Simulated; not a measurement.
# SiNi: does it carry moments?

Several magnetic starts are tried on SiNi.

Method: PBE with U = 5.4 eV on Ni d; plane waves, collinear spin, no spin–orbit coupling.

## (1) The starting structure

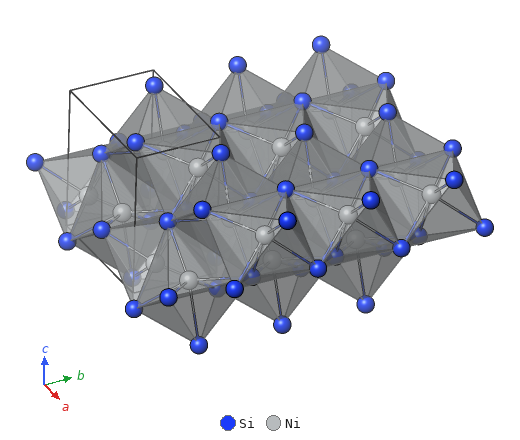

Start, viewed slightly off an axis; silicon blue, nickel light grey. 2×3×1 cells are drawn. Some periodic images of atoms are drawn too.

## (2) Which atoms carry moments

One run in the crystal's own cell, under PBE with U = 5.4 eV on Ni d, shows which elements keep a moment. Transition or f elements with 0.3 μB or more enter the spin model; moments induced on other atoms do not.

Contents of input.yaml:

```yaml
crystal:
  lattice:
    - [5.1731, 0.0, 0.0]
    - [0.0, 3.3381, 0.0]
    - [0.0, 0.0, 5.6049]
  atoms:
    - { symbol: Si, position: [0.32128, 0.75, 0.0825] }
    - { symbol: Si, position: [0.17872, 0.25, 0.5825] }
    - { symbol: Si, position: [0.82128, 0.75, 0.4175] }
    - { symbol: Si, position: [0.67872, 0.25, 0.9175] }
    - { symbol: Ni, position: [0.00779, 0.25, 0.18752], spin: 1.0 }
    - { symbol: Ni, position: [0.49221, 0.75, 0.68752], spin: 1.0 }
    - { symbol: Ni, position: [0.50779, 0.25, 0.31248], spin: 1.0 }
    - { symbol: Ni, position: [0.99221, 0.75, 0.81248], spin: 1.0 }
magnetization:
  spin_polarized: true
kpoints:
  mp_grid: { grid: [8, 12, 7] }
hamiltonian:
  xc: pbe
  hubbard: { sites: [{ species: Ni, l: d, u_eff: 5.4 }] }
scf:
  occupations: { method: fermi_dirac, width: 0.1 }
output:
  eigenvalues: true
```

Command:

```console
> dft run input.yaml --threads 4 --pin off --max-ram 9216MiB --backend cpu --events-out ev --progress --plain --runs-dir out
```

Numbers of over 12 decimals in the logs are rounded to 6 here.

Output:

```text
Si: projections on atomic orbitals take those of the free atom [Ne] 3s2 3p2, of charge +0.00 (hamiltonian.pseudopotentials.projection_atoms); the dataset's partial waves leave at most 6.1e-8 of an orbital's norm unspanned inside its sphere
Ni: projections on atomic orbitals take those of the free atom [Ne] 3s2 3p6 3d8 4s2, of charge +0.00 (hamiltonian.pseudopotentials.projection_atoms); the dataset's partial waves leave at most 1.6e-6 of an orbital's norm unspanned inside its sphere
Engine: dft, aarch64-unknown-linux-gnu
Pseudopotentials: kind: paw
Pseudopotential: Si, paw, valence charge 4, recommended cutoff 420 eV (normal), Si.paw
Pseudopotential: Ni, paw, valence charge 18, recommended cutoff 420 eV (normal), Ni.paw
Functional definition: PBE
  parameter kappa = 0.804
  parameter beta = 0.066725
  exchange = pbe_x(kappa = kappa, mu = beta*pi^2/3)
  correlation = pbe_c(beta = beta)
Crystal: 8 atoms, lattice volume = 96.787 Å³
Basis set: ecut = 420 eV, 1905 PW (Γ)
Bands: 56, of which v1, the nominal top of the filled ones, is band 44 counted from 1 (43 counted from 0)
Symmetry: 8 space group operations
Space group: Pnma (ITA 62), of the structure as read, at distance tolerance 4.6e-5 Å
Magnetic group: BNS 62.441 (UNI 539), of the structure as read, at distance tolerance 4.6e-5 Å
k-points: 140 of 672
Non-local potential: Si, projectors of the file, l = 0: 2, l = 1: 2, l = 2: 2
Non-local potential: Ni, projectors of the file, l = 0: 3, l = 1: 2, l = 2: 3, l = 3: 1
PAW form: soft (Blöchl's): semilocal exchange-correlation on the pseudo side does not see the compensation charge
PAW one-centre angular grid: Si, 110 points (default); XC on 64 Gauss nodes
PAW one-centre angular grid: Ni, 590 points (default); XC on 64 Gauss nodes
Initial density: superposition of atomic densities (chi_scale 0.1, normalization cell)
Starting moments: Σ|m| = 4 μB on 4 of 8 sites
Initial wavefunctions: pseudopotential atomic-orbital guess
Functional: x = pbe(κ = 0.804, μ = 0.219515), c = pbe(β = 0.066725)
SCF iter   1: F=—  HF=-25897.398990 eV  |F-HF|=—  |Δ(HF+E_count)|=         —  Δρ=1.45e-1 (↑2.87e-2 ↓1.45e-1)  dr2=2.28e1  dr2_m=3.91e0  M=0.566 μB ∫|m|=1.261 μB  β_m=0.30  ethr=3.10e-3  ⟨swp⟩=6.7  Hψ=58373  notcnv=0  defer=101
preconditioner: auto → Kerker (q_TF=auto, 2.685 Å⁻¹)  [metal: Δε(μ)=0.007 eV  Ē_g=9.389 eV  σ=0.100 eV  W_gap=0.02  n_scr=38 (ndim 8)  ℏωp=28.2 eV  f_vac=0.000  D(μ)=1.88/eV (n_scr^D=8)]
spin=Collinear: Kerker preconditioning applied to the charge; magnetization (m = ρ↑ − ρ↓) channel mixes plain (no charge-response kernel on spin).
[...]
iter 14 did not close the SCF: its close was put off for a magnetic moment that had not settled (scf_convergence_deferred on its scf_iter line)
SCF iter  14: F=-25896.220223 eV  HF=-25896.220223 eV  |F-HF|=1.46e-9  |Δ(HF+E_count)|=   4.78e-8  Δρ=1.29e-6 (↑1.29e-6 ↓1.17e-6)  dr2=3.06e-9  dr2_m=3.87e-10  M=-0.000 μB ∫|m|=0.000 μB  β_m=1.00  ethr=4.00e-11  ⟨swp⟩=2.0  Hψ=42946  notcnv=0
SCF iter  15: F=-25896.220223 eV  HF=-25896.220223 eV  |F-HF|=1.56e-10  |Δ(HF+E_count)|=  4.44e-10  Δρ=3.66e-7 (↑2.32e-7 ↓3.66e-7)  dr2=2.58e-10  dr2_m=1.86e-11  M=-0.000 μB ∫|m|=0.000 μB  ethr=3.48e-12  ⟨swp⟩=1.8  Hψ=42443  notcnv=0
SCF 1 converged in 15 iterations: F = -25896.220223 eV  dr2 = 2.58e-10
[...]
WARN: the starting moments were not kept: the SCF closed with an absolute magnetisation of 6.8e-6 μB, where they sum to 4 μB in size (4 sites). That is at most 0.1 of that sum. Measured as dr2_m measures the in/out step, that magnetisation stands 1.1e-11 eV from none, at or under the dr2_threshold of 1.0e-7 eV: it is no larger than a step whose dr2_m would equal this threshold. The system may hold no moment; this SCF [...]
SCF converged after 15 iterations
Magnetization: -0.0000 μB (44.0000 up, 44.0000 down)
Absolute magnetization: 0.0000 μB (∫|ρ↑−ρ↓|, with the PAW one-centre terms)
Spin contamination: 0.0000 ħ² per cell (⟨S²⟩ above its minimum at these occupations)
Per-site moments (μB) at R_I (Å): [(-2.2583515474957946e-7, 0.939591), (-2.258351543966915e-7, 0.939591), (-2.25835154658458e-7, 0.939591), (-2.2583515471807564e-7, 0.939591), (-7.069353748544092e-7, 0.939591), (-7.069353747919164e-7, 0.939591), (-7.069353747871051e-7, 0.939591), (-7.069353746118601e-7, 0.939591)]
Free energy (F): -25896.220223 eV
Harris-Foulkes:  -25896.220223 eV  (|F-HF|=1.56e-10)
Internal energy: -25896.152978 eV  (E = F + TS)
E sigma→0 (E₀):  -25896.186601 eV
Entropy (-TS):   -0.067244 eV (-8.406 meV/atom)
Fermi energy:    14.368796 eV
--- Per-component energies (eV) ---
  E_band       = -1304.244886
  E_kinetic    = 1321.141127
  E_local      = -17955.123559  (includes V_loc(G=0)·N_el)
  E_nonlocal   = 2667.161367
  E_hartree    = 7765.451525
  E_xc         = -567.672767
  E_vxc        = -635.003875  (∫ρ·V_xc dr)
  E_hubbard    = 9.309283  (on-site DFT+U / exact-exchange correction)
  E_vhub       = -78.863432  (the Hubbard potential's part of the band-sum identity)
  E_paw        = -8593.306681  (= ΣΔE_a)
  E_vpaw       = -2154.464213  (= ΣTr[D̂ρ^β])
  E_aug_tail   = 0.002267  (compensation charges beyond the density's cutoff)
  E_ewald      = -10543.115540
  E_smearing   = -0.067244  (= −TS)
  E_closure    = -0.000000  (closes the sum)
  Σ components = -25896.220223   (vs F -25896.220223, Δ=0.00e0)
--- Band table (eV; the first three rows and the last of 280) ---
  k-point 0 ↑: bands = [... 40 lower, 12.2413, 12.7573, 13.1662, 13.6043, 14.9567, 15.6202, 17.8931, 18.7055, ... 8 higher]
  k-point 1 ↑: bands = [... 40 lower, 12.3916, 12.7633, 12.9838, 13.8491, 15.1662, 15.9257, 17.5512, 18.7442, ... 8 higher]
  k-point 2 ↑: bands = [... 40 lower, 12.4867, 12.5646, 12.9656, 14.4307, 15.3435, 16.6387, 16.8307, 17.9447, ... 8 higher]
  k-point 139 ↓: bands = [... 40 lower, 11.8192, 11.8192, 11.8192, 11.8192, 16.8782, 16.8782, 16.8782, 16.8782, ... 8 higher]
Occupation matrices written to <dir>
```

Wall time 48 s (4 threads of Arm Neoverse V1, shared host); peak memory 1.4 GiB.

No atom keeps a moment above 0.05 μB.

The run ends non-magnetic; no element reaches 0.3 μB.

## (3) Parallel+++ start

The parallel start is run again with a narrower occupation width, which is kinder to small moments.

Edit input.yaml of step 2 so:

```diff
@@ -22,3 +22,3 @@
 scf:
-  occupations: { method: fermi_dirac, width: 0.1 }
+  occupations: { method: fermi_dirac, width: 0.08 }
 output:
```

Output:

```text
[...]
Crystal: 8 atoms, lattice volume = 96.787 Å³
Basis set: ecut = 420 eV, 1905 PW (Γ)
Bands: 56, of which v1, the nominal top of the filled ones, is band 44 counted from 1 (43 counted from 0)
Symmetry: 8 space group operations
[...]
k-points: 140 of 672
[...]
Starting moments: Σ|m| = 4 μB on 4 of 8 sites
[...]
SCF iter   1: F=—  HF=-25897.387869 eV  |F-HF|=—  |Δ(HF+E_count)|=         —  Δρ=1.45e-1 (↑2.87e-2 ↓1.45e-1)  dr2=2.28e1  dr2_m=3.91e0  M=0.568 μB ∫|m|=1.260 μB  β_m=0.30  ethr=3.10e-3  ⟨swp⟩=6.6  Hψ=58165  notcnv=0  defer=111
[...]
SCF iter  15: F=-25896.208037 eV  HF=-25896.208037 eV  |F-HF|=1.31e-10  |Δ(HF+E_count)|=  4.33e-10  Δρ=3.47e-7 (↑2.18e-7 ↓3.47e-7)  dr2=2.30e-10  dr2_m=1.98e-11  M=-0.000 μB ∫|m|=0.000 μB  ethr=3.06e-12  ⟨swp⟩=1.7  Hψ=42672  notcnv=0
SCF 1 converged in 15 iterations: F = -25896.208037 eV  dr2 = 2.30e-10
[...]
SCF converged after 15 iterations
Magnetization: -0.0000 μB (44.0000 up, 44.0000 down)
Absolute magnetization: 0.0000 μB (∫|ρ↑−ρ↓|, with the PAW one-centre terms)
[...]
Per-site moments (μB) at R_I (Å): [(-2.2477161844847712e-7, 0.939591), (-2.2477161843804713e-7, 0.939591), (-2.2477161848598093e-7, 0.939591), (-2.247716184133626e-7, 0.939591), (-8.434026948100348e-7, 0.939591), (-8.434026947107907e-7, 0.939591), (-8.434026946870112e-7, 0.939591), (-8.434026948074638e-7, 0.939591)]
Free energy (F): -25896.208037 eV
[...]
Internal energy: -25896.164309 eV  (E = F + TS)
E sigma→0 (E₀):  -25896.186173 eV
Entropy (-TS):   -0.043728 eV (-5.466 meV/atom)
Fermi energy:    14.375127 eV
[...]
--- Band table (eV; the first three rows and the last of 280) ---
  k-point 0 ↑: bands = [... 40 lower, 12.2415, 12.7577, 13.1664, 13.6042, 14.9569, 15.6203, 17.8928, 18.7055, ... 8 higher]
  k-point 1 ↑: bands = [... 40 lower, 12.3918, 12.7637, 12.9840, 13.8491, 15.1663, 15.9258, 17.5511, 18.7442, ... 8 higher]
  k-point 2 ↑: bands = [... 40 lower, 12.4870, 12.5649, 12.9660, 14.4307, 15.3435, 16.6387, 16.8306, 17.9448, ... 8 higher]
  k-point 139 ↓: bands = [... 40 lower, 11.8197, 11.8197, 11.8197, 11.8197, 16.8783, 16.8783, 16.8783, 16.8783, ... 8 higher]
Occupation matrices written to <dir>
```

The job ended after 47 s (4 threads; peak memory 1.4 GiB).

No atom keeps a moment above 0.05 μB.

The run ends non-magnetic.

## (4) Compensated +−+− start

Some crystals lose a parallel moment but keep an opposed one, so this pattern is tried.

input.yaml, the sections that differ from step 3:

```yaml
crystal:
  lattice:
    - [5.1731, 0.0, 0.0]
    - [0.0, 3.3381, 0.0]
    - [0.0, 0.0, 5.6049]
  atoms:
    - { symbol: Si, position: [0.32128, 0.75, 0.0825] }
    - { symbol: Si, position: [0.17872, 0.25, 0.5825] }
    - { symbol: Si, position: [0.82128, 0.75, 0.4175] }
    - { symbol: Si, position: [0.67872, 0.25, 0.9175] }
    - { symbol: Ni, position: [0.00779, 0.25, 0.18752], spin: 1.0 }
    - { symbol: Ni, position: [0.49221, 0.75, 0.68752], spin: -1.0 }
    - { symbol: Ni, position: [0.50779, 0.25, 0.31248], spin: 1.0 }
    - { symbol: Ni, position: [0.99221, 0.75, 0.81248], spin: -1.0 }
output:
  eigenvalues: true
  write_density: true
  write_potential: true
  elf: true
  volumetric_format: npy
# magnetization, kpoints, hamiltonian, scf: as in step 3
```

Output:

```text
[...]
Crystal: 8 atoms, lattice volume = 96.787 Å³
Basis set: ecut = 420 eV, 1905 PW (Γ)
Bands: 56, of which v1, the nominal top of the filled ones, is band 44 counted from 1 (43 counted from 0)
Symmetry: 4 space group operations
[...]
k-points: 140 of 672 (time reversal used)
[...]
Starting moments: Σ|m| = 4 μB on 4 of 8 sites
[...]
k-point 1 ↑: bands = [... 40 lower, 12.3918, 12.7637, 12.9840, 13.8491, 15.1663, 15.9258, 17.5511, 18.7442, ... 8 higher]
  k-point 2 ↑: bands = [... 40 lower, 12.4870, 12.5649, 12.9660, 14.4307, 15.3435, 16.6387, 16.8306, 17.9448, ... 8 higher]
  k-point 139 ↓: bands = [... 40 lower, 11.8197, 11.8197, 11.8197, 11.8197, 16.8783, 16.8783, 16.8783, 16.8783, ... 8 higher]
Occupation matrices written to <dir>
[key lines of the parts left out:]
SCF converged after 18 iterations
Magnetization: -0.0000 μB (44.0000 up, 44.0000 down)
Free energy (F): -25896.208037 eV
Fermi energy:    14.375126 eV
```

Elapsed: 4.2 min, on 4 threads; peak memory 1.8 GiB; 17 min of CPU time.

No atom keeps a moment above 0.05 μB.

The run ends non-magnetic.

## (5) Compensated ++−− start

Some crystals lose a parallel moment but keep an opposed one, so this pattern is tried.

input.yaml, the sections that differ from step 4:

```yaml
crystal:
  lattice:
    - [5.1731, 0.0, 0.0]
    - [0.0, 3.3381, 0.0]
    - [0.0, 0.0, 5.6049]
  atoms:
    - { symbol: Si, position: [0.32128, 0.75, 0.0825] }
    - { symbol: Si, position: [0.17872, 0.25, 0.5825] }
    - { symbol: Si, position: [0.82128, 0.75, 0.4175] }
    - { symbol: Si, position: [0.67872, 0.25, 0.9175] }
    - { symbol: Ni, position: [0.00779, 0.25, 0.18752], spin: 1.0 }
    - { symbol: Ni, position: [0.49221, 0.75, 0.68752], spin: 1.0 }
    - { symbol: Ni, position: [0.50779, 0.25, 0.31248], spin: -1.0 }
    - { symbol: Ni, position: [0.99221, 0.75, 0.81248], spin: -1.0 }
output:
  eigenvalues: true
# magnetization, kpoints, hamiltonian, scf: as in step 4
```

Output:

```text
[...]
Crystal: 8 atoms, lattice volume = 96.787 Å³
Basis set: ecut = 420 eV, 1905 PW (Γ)
Bands: 56, of which v1, the nominal top of the filled ones, is band 44 counted from 1 (43 counted from 0)
Symmetry: 4 space group operations
[...]
k-points: 140 of 672 (time reversal used)
[...]
Starting moments: Σ|m| = 4 μB on 4 of 8 sites
[...]
k-point 1 ↑: bands = [... 40 lower, 12.3918, 12.7637, 12.9840, 13.8491, 15.1663, 15.9258, 17.5511, 18.7442, ... 8 higher]
  k-point 2 ↑: bands = [... 40 lower, 12.4870, 12.5649, 12.9660, 14.4307, 15.3435, 16.6387, 16.8306, 17.9448, ... 8 higher]
  k-point 139 ↓: bands = [... 40 lower, 11.8197, 11.8197, 11.8197, 11.8197, 16.8783, 16.8783, 16.8783, 16.8783, ... 8 higher]
Occupation matrices written to <dir>
[key lines of the parts left out:]
SCF converged after 18 iterations
Magnetization: -0.0000 μB (44.0000 up, 44.0000 down)
Free energy (F): -25896.208037 eV
Fermi energy:    14.375125 eV
```

Elapsed: 4.4 min, on 4 threads; peak memory 1.9 GiB; 18 min of CPU time.

No atom keeps a moment above 0.05 μB.

The run ends non-magnetic.

## (6) Outcome

* start “parallel ++++”: non-magnetic
* start “compensated +−+−”: non-magnetic
* start “compensated ++−−”: non-magnetic

SiNi keeps no moment at this level from any start that finished.

[Logs and program files are shortened in this print: banners, set-up blocks, solver, clock and traceback lines can be left out without a mark of their own.]

[Logs are printed without paths, hosts, clocks, repeated set-up lines and the standing remarks that a program may print on its own settings, such as how far it seeks lower states.]

[Hosts, paths, dates, database ids (printed as entryN), source tags and the programs' standing remarks are cut or masked in the printed files.]

[Where a cell is said to come from a database of computed structures, the database is the Materials Project.]
